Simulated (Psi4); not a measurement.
# C3H4 (SMILES C#CC) at TPSSh/def2-SVPD

Aim: the vertical singlet–triplet gap of C3H4 at TPSSh/def2-SVPD, from 2 runs. 

The results are computed with Psi4 1.11.

4 further runs of the same task are left out: 2 that didn't finish, 2 set aside as unsound or not needed.

**Measured values to compare with.**

NIST CCCBDB quotes, for the gas: dipole moment 0.78 D.

How close the calculation comes is told below.

### 1 Starting point

C3H4 has 7 atoms, charge 0, and is taken as a singlet. As SMILES, `C#CC`. The coordinates come from a PBE0-D4/def2-TZVP relaxation.

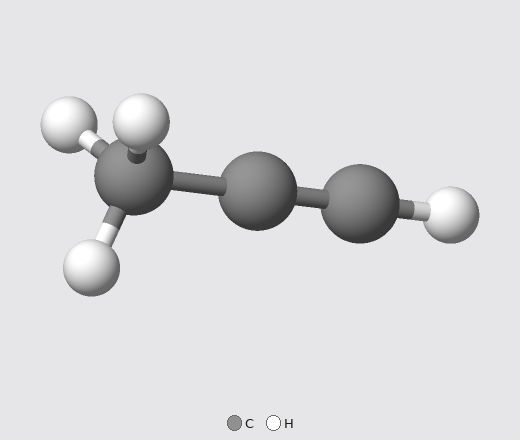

Viewed from a chosen angle; carbon grey, hydrogen white.

### 2 Energy and gradient at TPSSh/def2-SVPD

The input, input.inp:

```
memory 1600 MB

molecule molecule1 {
  C     -1.347190    -0.669570    -0.791960
  C     -0.396330    -0.196990    -0.233110
  C      0.752130     0.373790     0.442180
  H     -2.190260    -1.088470    -1.287720
  H      1.261230     1.096880    -0.199350
  H      0.449670     0.887820     1.357540
  H      1.470770    -0.403460     0.712420
  symmetry c1
}

set globals {
  basis def2-SVPD
  reference rks
  puream true
  e_convergence 1e-09
  d_convergence 1e-08
  scf_type pk
  dft_radial_points 99
  dft_spherical_points 590
}

e_tot, wfn = gradient('tpssh', return_wfn=True)
```

Launch:

```console
$ psi4 -n 1 input.inp input.out
```

input.out:

```text
[...]
  Running in c1 symmetry.
[...]
  Nuclear repulsion =   58.945343781628985
[...]
  Multiplicity = 1
[...]
  Nalpha       = 11
  Nbeta        = 11
[...]
    Number of basis functions: 92
[...]
   @RKS iter   1:  -116.31657738599719   -3.21052e-01   7.34996e-03 ADIIS/DIIS
[...]
   @RKS iter  10:  -116.58251681319939   -1.62004e-11   4.44330e-09 DIIS
[...]
    Orbital Energies [Eh]
    ---------------------
    Doubly Occupied:
       1A    -10.151236     2A    -10.125296     3A    -10.113863
       4A     -0.755434     5A     -0.676212     6A     -0.508927
       7A     -0.438089     8A     -0.418767     9A     -0.418767
      10A     -0.258144    11A     -0.258143
[...]
  @RKS Final Energy:  -116.58251681319939
   => Energetics <=
    Nuclear Repulsion Energy =             58.9453437816289849
    One-Electron Energy =                -271.8194226251338819
    Two-Electron Energy =                 112.2936931460442622
    DFT Exchange-Correlation Energy =     -16.0021311157387593
    Empirical Dispersion Energy =           0.0000000000000000
    VV10 Nonlocal Energy =                  0.0000000000000000
    Total Energy =                       -116.5825168131993905
[...]
 Multipole Moments:
 ------------------------------------------------------------------------------------
     Multipole            Electronic (a.u.)      Nuclear  (a.u.)        Total (a.u.)
 ------------------------------------------------------------------------------------
 L = 1.  Multiply by 2.5417464519 to convert [e a0] to [Debye]
 Dipole X            :         -1.7083091            1.9502263            0.2419173
 Dipole Y            :         -0.8490768            0.9693508            0.1202740
 Dipole Z            :         -1.0044146            1.1466301            0.1422155
 Magnitude           :                                                    0.3053114
[...]
  -Total Gradient:
     Atom            X                  Y                   Z
    ------   -----------------  -----------------  -----------------
       1        0.018026391691     0.008955305053     0.010606844492
       2       -0.016836650758    -0.008367026659    -0.009907824352
       3       -0.001116109159    -0.000556054316    -0.000649972910
       4        0.004982795726     0.002478682769     0.002925576764
       5       -0.002639786343    -0.003546675670     0.002921334824
       6        0.001221137321    -0.002553768222    -0.004482979482
       7       -0.003638104741     0.003589400186    -0.001413544379
[...]
```

Run time: 57 s. Hardware: 1 thread of Intel Xeon at 2.70GHz, shared host; peak memory 0.85 GiB.

### 3 The triplet: the energy at UTPSSh/def2-SVPD

The input, calc.dat:

```
memory 1.6 GB

molecule m {
  0 3
  C     -1.347190    -0.669570    -0.791960
  C     -0.396330    -0.196990    -0.233110
  C      0.752130     0.373790     0.442180
  H     -2.190260    -1.088470    -1.287720
  H      1.261230     1.096880    -0.199350
  H      0.449670     0.887820     1.357540
  H      1.470770    -0.403460     0.712420
  units angstrom
  symmetry c1
}

set {
  basis def2-SVPD
  reference uks
  puream true
  e_convergence 1e-09
  d_convergence 1e-08
  scf_type pk
  dft_radial_points 99
  dft_spherical_points 590
  maxiter 100
}

e_tot, wfn = energy("tpssh", return_wfn=True)
oeprop(wfn, "QUADRUPOLE", "MAYER_INDICES", "DIPOLE", title="TPSSH")
print_variables()
```

Launch:

```console
$ psi4 calc.dat calc.out -n 1
```

calc.out:

```text
[...]
  Running in c1 symmetry.
[...]
  Nuclear repulsion =   58.945343781628985
[...]
  Multiplicity = 3
[...]
  Nalpha       = 12
  Nbeta        = 10
[...]
    Number of basis functions: 92
[...]
   @UKS iter   1:  -116.11489845452168   -1.19373e-01   7.04226e-03 DIIS/ADIIS
[...]
   @UKS iter  15:  -116.37443038812590   -3.31113e-12   6.30604e-09 DIIS
[...]
   @S^2 Observed:                2.008263117E+00
[...]
    Orbital Energies [Eh]
    ---------------------
    Alpha Occupied:
       1A    -10.152666     2A    -10.140119     3A    -10.137256
       4A     -0.787407     5A     -0.701308     6A     -0.522101
       7A     -0.446018     8A     -0.432990     9A     -0.421318
      10A     -0.330892    11A     -0.287596    12A     -0.058260
    Alpha Virtual:
      13A      0.014582    14A      0.016989    15A      0.052990
      16A      0.076648    17A      0.111536    18A      0.115774
      19A      0.141989    20A      0.143690    21A      0.148674
      22A      0.177518    23A      0.189410    24A      0.189898
      25A      0.250715    26A      0.252880    27A      0.263485
[...]
  @UKS Final Energy:  -116.37443038812590
   => Energetics <=
    Nuclear Repulsion Energy =             58.9453437816289849
    One-Electron Energy =                -271.3529122716115580
    Two-Electron Energy =                 112.0742723529084373
    DFT Exchange-Correlation Energy =     -16.0411342510517692
    Empirical Dispersion Energy =           0.0000000000000000
    VV10 Nonlocal Energy =                  0.0000000000000000
    Total Energy =                       -116.3744303881259015
[...]
 Multipole Moments:
 ------------------------------------------------------------------------------------
     Multipole            Electronic (a.u.)      Nuclear  (a.u.)        Total (a.u.)
 ------------------------------------------------------------------------------------
 L = 1.  Multiply by 2.5417464519 to convert [e a0] to [Debye]
 Dipole X            :         -1.7093037            1.9502263            0.2409226
 Dipole Y            :         -0.8615207            0.9693508            0.1078301
 Dipole Z            :         -1.0460885            1.1466301            0.1005416
 Magnitude           :                                                    0.2824529
 L = 2.  Multiply by 1.3450342976 to convert [e a0^2] to [Debye ang]
 Quadrupole XX       :        -95.0785402           81.8167943          -13.2617459
 Quadrupole XY       :        -37.2354817           37.8879201            0.6524384
[...]
```

Wall time 99 s (1 thread of Intel Xeon at 2.70GHz, shared host); peak memory 0.85 GiB.

### 4 What came out

Level: TPSSh/def2-SVPD.

```
                                        quantity          value
                           singlet: total energy  -116.58252 Eh
                          singlet: dipole moment         0.78 D
                            singlet: HOMO energy       -7.02 eV
                            singlet: LUMO energy        0.61 eV
                          singlet: HOMO–LUMO gap        7.63 eV
               singlet: largest force on an atom     1.170 eV/Å
                           triplet: total energy  -116.37443 Eh
                          triplet: dipole moment         0.72 D
     triplet: HOMO energy (highest over α and β)       -1.59 eV
                                   triplet: ⟨S²⟩          2.008
vertical energy of the triplet above the singlet       5.662 eV
```

**Reading.** At this shape the triplet lies 5.66 eV (131 kcal/mol) above the singlet. The largest force (singlet) is 1.17 eV/Å: the shape isn't a stationary point for this species at this level. At TPSSh/def2-SVPD: The measured dipole moment is 0.78 D (NIST CCCBDB); the computed value is within 0.01 D.
